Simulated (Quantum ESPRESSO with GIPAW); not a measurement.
**Solid-state NMR of HfO2 by GIPAW**

Aim: the magnetic shielding of every site in HfO2.

Calculated with Quantum ESPRESSO with GIPAW 8.0dev (patched build); DFT, PBEsol, plane-wave PAW (pslibrary 1.0.0 recipes), scalar-relativistic, GIPAW; a patched development version of the program.

## 1. Starting point

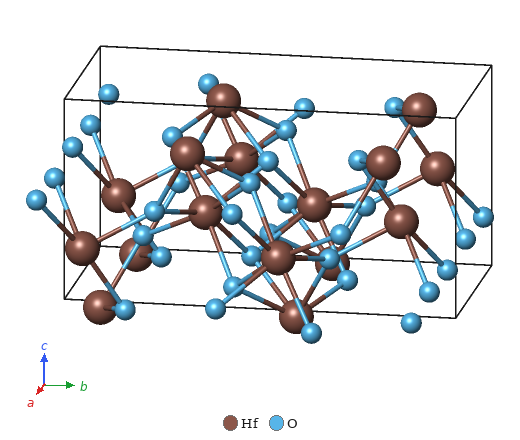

The cell as given, slightly off an axis (hafnium brown, oxygen blue). 2×1×1 cells are drawn. Bonds to atoms that aren't drawn are left out. Some periodic images of atoms are drawn too.

The cell is an entry of the Crystallography Open Database; it need not be the form that is stable at ambient conditions.

This structure had its atoms relaxed beforehand (DFT, PBEsol, plane-wave PAW (pslibrary 1.0.0 recipes), Quantum ESPRESSO with GIPAW), starting from the database entry, since shieldings follow bond lengths closely.

## 2. Self-consistent run

The shielding is a linear response of the occupied states, which this run provides. It is converged far beyond what an energy needs, since the response uses the wavefunctions themselves. No empty states are asked for: the response is solved without them. The mesh has a spacing of 0.32 Å⁻¹ at most. The PAW files were made with ld1.x from the pslibrary 1.0.0 recipes, with GIPAW reconstruction switched on.

The input, scf.in:

```
&control
  calculation = 'scf'
  prefix = 'x'
  outdir = './tmp/'
  pseudo_dir = './'
/
&system
  ibrav = 0
  nat = 24
  ntyp = 2
  ecutwfc = 55
  ecutrho = 330
  nbnd = 96
/
&electrons
  conv_thr = 1.0d-10
  mixing_beta = 0.7
  electron_maxstep = 100
/
ATOMIC_SPECIES
  Hf 178.490 Hf.pbesol-spn-kjpaw_psl.1.0.0-gipaw.UPF
  O 15.999 O.pbesol-n-kjpaw_psl.1.0.0-gipaw.UPF
CELL_PARAMETERS angstrom
  5.05980000 0.00000000 0.00000000
  0.00000000 10.01720000 0.00000000
  0.00000000 0.00000000 5.22760000
ATOMIC_POSITIONS crystal
  Hf 0.24735965 0.88424385 0.53703996
  Hf 0.74735965 0.61575615 0.46296004
  Hf 0.75264035 0.38424385 0.96296004
  Hf 0.25264035 0.11575615 0.03703996
  Hf 0.75264035 0.11575615 0.46296004
  Hf 0.25264035 0.38424385 0.53703996
  Hf 0.24735965 0.61575615 0.03703996
  Hf 0.74735965 0.88424385 0.96296004
  O 0.00079879 0.97884250 0.23875307
  O 0.50079879 0.52115750 0.76124693
  O 0.99920121 0.47884250 0.26124693
  O 0.49920121 0.02115750 0.73875307
  O 0.99920121 0.02115750 0.76124693
  O 0.49920121 0.47884250 0.23875307
  O 0.00079879 0.52115750 0.73875307
  O 0.50079879 0.97884250 0.26124693
  O 0.38053230 0.78739586 0.86930611
  O 0.88053230 0.71260414 0.13069389
  O 0.61946770 0.28739586 0.63069389
  O 0.11946770 0.21260414 0.36930611
  O 0.61946770 0.21260414 0.13069389
  O 0.11946770 0.28739586 0.86930611
  O 0.38053230 0.71260414 0.36930611
  O 0.88053230 0.78739586 0.63069389
K_POINTS automatic
  4 2 4 1 1 1
```

Command:

```sh
> mpirun -np 4 pw.x -nk 4 -in scf.in > scf.out
```

The program printed:

```text
using ibrav=0 with symmetry is DISCOURAGED, use correct ibrav instead

     bravais-lattice index     =            0
     lattice parameter (alat)  =       9.5616  a.u.
     unit-cell volume          =    1788.0458 (a.u.)^3
     number of atoms/cell      =           24
     number of atomic types    =            2
     number of electrons       =       192.00
     number of Kohn-Sham states=           96
     kinetic-energy cutoff     =      55.0000  Ry
     charge density cutoff     =     330.0000  Ry
     scf convergence threshold =      1.0E-10
     mixing beta               =       0.7000
     number of iterations used =            8  plain     mixing
     Exchange-correlation= SLA-PW-PSX-PSC
                           (   1   4  10   8   0   0   0)
[...]
Hf               12.00   178.49000     Hf( 1.00)
     O                 6.00    15.99900     O ( 1.00)

      8 Sym. Ops., with inversion, found ( 6 have fractional translation)
[...]
number of k points=     4
[...]
Dense  grid:   181155 G-vectors     FFT dimensions: (  60, 120,  60)

     Smooth grid:    98623 G-vectors     FFT dimensions: (  48,  90,  48)

     Initial potential from superposition of free atoms

     starting charge     191.9859, renormalised to     192.0000
     Starting wfcs are  144 randomized atomic wfcs

     Self-consistent Calculation

     iteration #  1     ecut=    55.00 Ry     beta= 0.70
     Davidson diagonalization with overlap
     ethr =  1.00E-02,  avg # of iterations =  1.0

     total energy              =   -6154.89827510 Ry
     estimated scf accuracy    <       8.48859612 Ry

     iteration #  2     ecut=    55.00 Ry     beta= 0.70
     Davidson diagonalization with overlap
     ethr =  4.42E-03,  avg # of iterations =  7.0

     total energy              =   -6158.49219589 Ry
     estimated scf accuracy    <       9.98966554 Ry

     iteration #  3     ecut=    55.00 Ry     beta= 0.70
     Davidson diagonalization with overlap
     ethr =  4.42E-03,  avg # of iterations =  2.0

     total energy              =   -6157.92823047 Ry
     estimated scf accuracy    <       2.05022247 Ry

[...]
total energy              =   -6159.86920026 Ry
[...]
iteration # 39     ecut=    55.00 Ry     beta= 0.70
     Davidson diagonalization with overlap
     ethr =  2.61E-13,  avg # of iterations =  2.0

     total energy              =   -6159.86920026 Ry
     estimated scf accuracy    <          2.9E-10 Ry

     iteration # 40     ecut=    55.00 Ry     beta= 0.70
     Davidson diagonalization with overlap
     ethr =  1.52E-13,  avg # of iterations =  2.0

     End of self-consistent calculation
     [one-electron energies left out]

!    total energy              =   -6159.86920026 Ry
     total all-electron energy =   -243587.863423 Ry
     estimated scf accuracy    <          3.1E-11 Ry

     The total energy is the sum of the following terms:
     one-electron contribution =    -195.23503398 Ry
     hartree contribution      =     227.27241827 Ry
     xc contribution           =    -448.83064870 Ry
     ewald contribution        =   -1073.24828467 Ry
     one-center paw contrib.   =   -4669.82765117 Ry

     convergence has been achieved in  40 iterations
[...]
JOB DONE.
```

The job ended after 3.3 min (4 MPI ranks of Arm Neoverse V2, shared host; peak memory 1.5 GiB; 13 min of CPU time).

It converged in 40 cycles to an estimated accuracy of 3e-11 Ry, on 4 irreducible k-points.

## 3. Shieldings

A uniform field breaks periodicity, so gipaw.x applies it as a wave of small q and takes the limit. It solves for the first-order states, builds the induced current and gets the field at each nucleus by Biot–Savart; the PAW spheres add what the smooth waves miss near the nuclei. pawproj makes the reconstruction use the PAW data sets' own projectors.

The input, nmr.in:

```
&inputgipaw
  job = 'nmr'
  prefix = 'x'
  tmp_dir = './tmp/'
  restart_mode = 'from_scratch'
  verbosity = 'low'
  q_gipaw = 0.01
  spline_ps = .true.
  conv_threshold = 1.0d-11
  use_nmr_macroscopic_shape = .false.
  pawproj(1) = .true.
  pawproj(2) = .true.
/
```

Command:

```sh
> mpirun -np 4 gipaw.x -in nmr.in > nmr.out
```

The program printed:

```text
[banner, memory and clock lines left out]
[a note of our patched build left out]

     Parallelizing q-star over 1 images

     IMPORTANT: XC functional enforced from input :
     Exchange-correlation= PBESOL
                           (   1   4  10   8   0   0   0)
     Any further DFT definition will be discarded
     Please, verify this is what you really want

[...]
projs nearly linearly dependent: l=0  n1,n2= 1, 2  s=  0.99147125
[...]
alpha_pv=    120.4007 eV

     spline_ps is .false., expect some extrapolation errors

     q-space interpolation up to    66.00 Rydberg

     GIPAW job: nmr
     NMR macroscopic correction: no
[...]
Computing the magnetic susceptibility     isolve=0    ethr=  0.1000E-10
     Starting from scratch
     k-point #    1 of     4      pool #  1    cpu time:       1.6
[...]
End of magnetic susceptibility calculation

     f-sum rule (1st term):
          -200.6963          0.0000          0.0000
             0.0000       -200.6822          0.0000
             0.0000          0.0000       -200.6852

     f-sum rule (2nd term):
            -3.6382          0.0000          0.0000
             0.0000         -3.6528          0.0000
             0.0000          0.0000         -3.6475

     f-sum rule (should be  -204.3438):
          -204.3345          0.0000          0.0000
             0.0000       -204.3350          0.0000
             0.0000          0.0000       -204.3327

[... susceptibilities left out ...]
     Contributions to the NMR chemical shifts: -------------------------------

     Macroscopic shape contribution in ppm:                    0.00
             0.0000          0.0000          0.0000
             0.0000          0.0000          0.0000
             0.0000          0.0000          0.0000

     Core contribution in ppm:

     Atom  1  Hf  pos: (  0.247360  1.750592  0.554850)  core sigma:        8991.76
     Atom  2  Hf  pos: (  0.747360  1.219051  0.478313)  core sigma:        8991.76
     Atom  3  Hf  pos: (  0.752640  0.760711  0.994895)  core sigma:        8991.76
     Atom  4  Hf  pos: (  0.252640  0.229170  0.038268)  core sigma:        8991.76
     Atom  5  Hf  pos: (  0.752640  0.229170  0.478313)  core sigma:        8991.76
     Atom  6  Hf  pos: (  0.252640  0.760711  0.554850)  core sigma:        8991.76
     Atom  7  Hf  pos: (  0.247360  1.219051  0.038268)  core sigma:        8991.76
     Atom  8  Hf  pos: (  0.747360  1.750592  0.994895)  core sigma:        8991.76
     Atom  9  O   pos: (  0.000799  1.937875  0.246671)  core sigma:         270.50
     Atom 10  O   pos: (  0.500799  1.031768  0.786492)  core sigma:         270.50
     Atom 11  O   pos: (  0.999201  0.947994  0.269911)  core sigma:         270.50
     Atom 12  O   pos: (  0.499201  0.041887  0.763253)  core sigma:         270.50
     Atom 13  O   pos: (  0.999201  0.041887  0.786492)  core sigma:         270.50
     Atom 14  O   pos: (  0.499201  0.947994  0.246671)  core sigma:         270.50
     Atom 15  O   pos: (  0.000799  1.031768  0.763253)  core sigma:         270.50
     Atom 16  O   pos: (  0.500799  1.937875  0.269911)  core sigma:         270.50
     Atom 17  O   pos: (  0.380532  1.558856  0.898135)  core sigma:         270.50
     Atom 18  O   pos: (  0.880532  1.410787  0.135028)  core sigma:         270.50
[...]
Atom 23  O   pos: (  0.380532  1.410787  0.381554)  core sigma:         270.50
     Atom 24  O   pos: (  0.880532  1.558856  0.651610)  core sigma:         270.50

     Bare contribution in ppm:

     Atom  1  Hf  pos: (  0.247360  1.750592  0.554850)  bare sigma:          27.45
[...]
Atom  2  Hf  pos: (  0.747360  1.219051  0.478313)  bare sigma:          27.45
[...]
Atom  3  Hf  pos: (  0.752640  0.760711  0.994895)  bare sigma:          27.45
[...]
Atom  4  Hf  pos: (  0.252640  0.229170  0.038268)  bare sigma:          27.45
[...]
Atom  5  Hf  pos: (  0.752640  0.229170  0.478313)  bare sigma:          27.45
[...]
Atom  6  Hf  pos: (  0.252640  0.760711  0.554850)  bare sigma:          27.45
[...]
Atom  7  Hf  pos: (  0.247360  1.219051  0.038268)  bare sigma:          27.45
[...]
Atom  8  Hf  pos: (  0.747360  1.750592  0.994895)  bare sigma:          27.45
[...]
Atom  9  O   pos: (  0.000799  1.937875  0.246671)  bare sigma:         -25.20
[...]
Atom 10  O   pos: (  0.500799  1.031768  0.786492)  bare sigma:         -25.20
[...]
Atom 11  O   pos: (  0.999201  0.947994  0.269911)  bare sigma:         -25.20
[...]
Atom 12  O   pos: (  0.499201  0.041887  0.763253)  bare sigma:         -25.20
[...]
Atom 13  O   pos: (  0.999201  0.041887  0.786492)  bare sigma:         -25.20
[...]
Atom 14  O   pos: (  0.499201  0.947994  0.246671)  bare sigma:         -25.20
[...]
Atom 15  O   pos: (  0.000799  1.031768  0.763253)  bare sigma:         -25.20
[...]
Atom 16  O   pos: (  0.500799  1.937875  0.269911)  bare sigma:         -25.20
[...]
Atom 16  O   pos: (  0.500799  1.937875  0.269911)  para_oo sigma:          -0.13
[...]
Atom 17  O   pos: (  0.380532  1.558856  0.898135)  para_oo sigma:          -0.12
[...]
Atom 18  O   pos: (  0.880532  1.410787  0.135028)  para_oo sigma:          -0.12
[...]
Atom 23  O   pos: (  0.380532  1.410787  0.381554)  para_oo sigma:          -0.12
[...]
Atom 24  O   pos: (  0.880532  1.558856  0.651610)  para_oo sigma:          -0.12
[...]
Paramagnetic US L_R Q_R contribution in ppm:

     Atom  1  Hf  pos: (  0.247360  1.750592  0.554850)  para_lq sigma:        2837.17
[...]
Atom  2  Hf  pos: (  0.747360  1.219051  0.478313)  para_lq sigma:        2837.17
[...]
Atom  3  Hf  pos: (  0.752640  0.760711  0.994895)  para_lq sigma:        2837.17
[...]
Atom  4  Hf  pos: (  0.252640  0.229170  0.038268)  para_lq sigma:        2837.17
[...]
Atom  5  Hf  pos: (  0.752640  0.229170  0.478313)  para_lq sigma:        2837.17
[...]
Atom  6  Hf  pos: (  0.252640  0.760711  0.554850)  para_lq sigma:        2837.17
[...]
Atom  7  Hf  pos: (  0.247360  1.219051  0.038268)  para_lq sigma:        2837.17
[...]
Atom  8  Hf  pos: (  0.747360  1.750592  0.994895)  para_lq sigma:        2837.17
[...]
Atom  9  O   pos: (  0.000799  1.937875  0.246671)  para_lq sigma:        -207.17
[...]
Atom 10  O   pos: (  0.500799  1.031768  0.786492)  para_lq sigma:        -207.17
[...]
Atom 11  O   pos: (  0.999201  0.947994  0.269911)  para_lq sigma:        -207.17
[...]
Atom 12  O   pos: (  0.499201  0.041887  0.763253)  para_lq sigma:        -207.17
[...]
Atom 13  O   pos: (  0.999201  0.041887  0.786492)  para_lq sigma:        -207.17
[...]
Atom 14  O   pos: (  0.499201  0.947994  0.246671)  para_lq sigma:        -207.17
[...]
Atom 15  O   pos: (  0.000799  1.031768  0.763253)  para_lq sigma:        -207.17
[...]
Atom 16  O   pos: (  0.500799  1.937875  0.269911)  para_lq sigma:        -207.17
[...]
Atom 17  O   pos: (  0.380532  1.558856  0.898135)  para_lq sigma:        -207.35
[...]
Atom 18  O   pos: (  0.880532  1.410787  0.135028)  para_lq sigma:        -207.35
[...]
Atom 23  O   pos: (  0.380532  1.410787  0.381554)  para_lq sigma:        -207.35
[...]
Atom 24  O   pos: (  0.880532  1.558856  0.651610)  para_lq sigma:        -207.35
[...]
Total NMR chemical shifts in ppm: ---------------------------------------
     (adopting the Simpson convention for anisotropy and asymmetry)-----------

     Atom  1  Hf  pos: (  0.247360  1.750592  0.554850)  Total sigma:        4925.93
          4889.8199       -203.9630         45.2584
          -184.0837       5031.6309          6.0301
             3.7513         52.8363       4856.3450

     Hf      1    anisotropy:    362.55    eta:    0.5206
[...]
Atom  2  Hf  pos: (  0.747360  1.219051  0.478313)  Total sigma:        4925.93
[... its tensor is left out ...]
     Atom  3  Hf  pos: (  0.752640  0.760711  0.994895)  Total sigma:        4925.93
[... its tensor is left out ...]
     Atom  4  Hf  pos: (  0.252640  0.229170  0.038268)  Total sigma:        4925.93
[... its tensor is left out ...]
     Atom  5  Hf  pos: (  0.752640  0.229170  0.478313)  Total sigma:        4925.93
[... its tensor is left out ...]
     Atom  6  Hf  pos: (  0.252640  0.760711  0.554850)  Total sigma:        4925.93
[... its tensor is left out ...]
     Atom  7  Hf  pos: (  0.247360  1.219051  0.038268)  Total sigma:        4925.93
[... its tensor is left out ...]
     Atom  8  Hf  pos: (  0.747360  1.750592  0.994895)  Total sigma:        4925.93
[... its tensor is left out ...]
     Atom  9  O   pos: (  0.000799  1.937875  0.246671)  Total sigma:         -69.98
           -77.9115        -43.7520         37.6508
           -54.8049        -43.9909        -19.2762
            35.3206         -5.2542        -88.0349

     O       9    anisotropy:    108.65    eta:    0.6218
[...]
Atom 10  O   pos: (  0.500799  1.031768  0.786492)  Total sigma:         -69.98
[... its tensor is left out ...]
     Atom 11  O   pos: (  0.999201  0.947994  0.269911)  Total sigma:         -69.98
[... its tensor is left out ...]
     Atom 12  O   pos: (  0.499201  0.041887  0.763253)  Total sigma:         -69.98
[... its tensor is left out ...]
     Atom 13  O   pos: (  0.999201  0.041887  0.786492)  Total sigma:         -69.98
[... its tensor is left out ...]
     Atom 14  O   pos: (  0.499201  0.947994  0.246671)  Total sigma:         -69.98
[... its tensor is left out ...]
     Atom 15  O   pos: (  0.000799  1.031768  0.763253)  Total sigma:         -69.98
[... its tensor is left out ...]
     Atom 16  O   pos: (  0.500799  1.937875  0.269911)  Total sigma:         -69.98
[... its tensor is left out ...]
     Atom 17  O   pos: (  0.380532  1.558856  0.898135)  Total sigma:        -119.44
          -126.1724         37.3787        -16.8604
            33.1289       -120.0204        -60.8233
           -21.7752        -90.2282       -112.1129

     O      17    anisotropy:    140.58    eta:    0.5970
[...]
Atom 18  O   pos: (  0.880532  1.410787  0.135028)  Total sigma:        -119.44
[... its tensor is left out ...]
     Atom 19  O   pos: (  0.619468  0.568975  0.651610)  Total sigma:        -119.44
[... its tensor is left out ...]
     Atom 20  O   pos: (  0.119468  0.420906  0.381554)  Total sigma:        -119.44
[... its tensor is left out ...]
     Atom 21  O   pos: (  0.619468  0.420906  0.135028)  Total sigma:        -119.44
[... its tensor is left out ...]
     Atom 22  O   pos: (  0.119468  0.568975  0.898135)  Total sigma:        -119.44
[... its tensor is left out ...]
     Atom 23  O   pos: (  0.380532  1.410787  0.381554)  Total sigma:        -119.44
[... its tensor is left out ...]
     Atom 24  O   pos: (  0.880532  1.558856  0.651610)  Total sigma:        -119.44
[... its tensor is left out ...]
```

The job ended after 26 min (4 MPI ranks; peak memory 1.2 GiB).

The f-sum rule is met to 0.011 of 204.3 (0.005 %). Converged shieldings require that this miss be small, but a small miss does not prove them.

From the symmetric part of each tensor, with principal values σ11 ≤ σ22 ≤ σ33: σ_iso is their mean, the span is σ33 − σ11 and the skew 3(σ_iso − σ22)/span. (gipaw.x prints an anisotropy in another convention.)

```csv
site,atom no.,atoms in cell,σ_iso (ppm),span (ppm),skew
Hf,1,8,4926,425,0.41
O(1),9,8,-70.0,131.2,0.31
O(2),17,8,-119.4,168.6,0.34
```

The macroscopic shape term is switched off. For a spherical sample the valence susceptibility of this run would add about 5 ppm to every site, a rough estimate, since the susceptibility converges slowly and lacks part of the PAW terms. Differences within the crystal don't depend on it, but shieldings of different compounds can't be compared to better than a few ppm without it.

In this run the largest span among the lighter atoms is that of O(2) (site symmetry 1), with principal values -194.3, -138.3 and -25.7 ppm.

How the isotropic values are made up (ppm). The core part is that of the free atom's core; bare is the current of the smooth valence states; the last two are what the PAW spheres add to the diamagnetic and the paramagnetic current:

```csv
site,core,bare,"reconstruction, dia","reconstruction, para"
Hf,8991.8,27.4,-47.0,-4046.3
O(1),270.5,-25.2,17.8,-333.0
O(2),270.5,-39.5,17.7,-368.2
```

17O and 177Hf also have a quadrupolar coupling here. It is not given: on PAW files the efg job of this gipaw.x leaves out the augmentation charge of neighbouring atoms and can miss by tens of per cent.

## 4. From shieldings to shifts

Covalently bonded atoms count as neighbours within 1.18 times the sum of their radii. Otherwise a cation's neighbours lie within 1.2 times its shortest bond (1.3 for large cations, each anion's radius taken off where they differ), and an anion's are the cations that count it.

```csv
site,atom no.,atoms in cell,surroundings,bonds (Å),σ_iso (ppm)
Hf,1,8,HfO7,2.04 to 2.21,4926
O(1),9,8,bound to Hf4,2.15 to 2.21,-70.0
O(2),17,8,bound to Hf3,2.04 to 2.15,-119.4
```

By surroundings the O shieldings are 3-coordinate: -119.4; 4-coordinate: -70.0 ppm.

## 5. What came out

| Quantity | Value |
| --- | --- |
| 17O shielding without shape term | -119.4, -70.0 ppm |
| 177Hf shielding without shape term | 4926 ppm |

17O has 2 sites, in the ratio 1:1: O(2) (bound to Hf3) at a shielding of -119.4 and O(1) (bound to Hf4) at a shielding of -70.0 ppm, shape term left out. A shift needs a reference, δ = σ_ref − σ, fixed on measured compounds; for 17O of this kind at this level too few were at hand, or they scattered too widely about a line, so none is given. No sound run at another cutoff or mesh is at hand, so convergence rests on the f-sum rule and on experience with these files. Spin-orbit coupling is missing, which matters for Hf and for the light atoms bound to such centres. The scalar-relativistic files are used with non-relativistic response operators, which weighs most on the heavy atoms' own shieldings. This build of gipaw.x prints that it is not audited and that its numbers are no references by themselves. It also reports spline_ps as false although the input sets it; why was not traced.

[Banner, clock, file and message-heading lines were taken out of the pw.x and gipaw.x logs.]

[Logs are printed without paths, hosts, clocks, repeated set-up lines and the standing remarks that a program may print on its own settings, such as how far it seeks lower states.]

[Hosts, paths, dates, database ids (printed as entryN), source tags and the programs' standing remarks are cut or masked in the printed files.]

[Where no reference line passes its bar on scatter, no shift is given, so a measured shift of this compound may stand uncompared.]
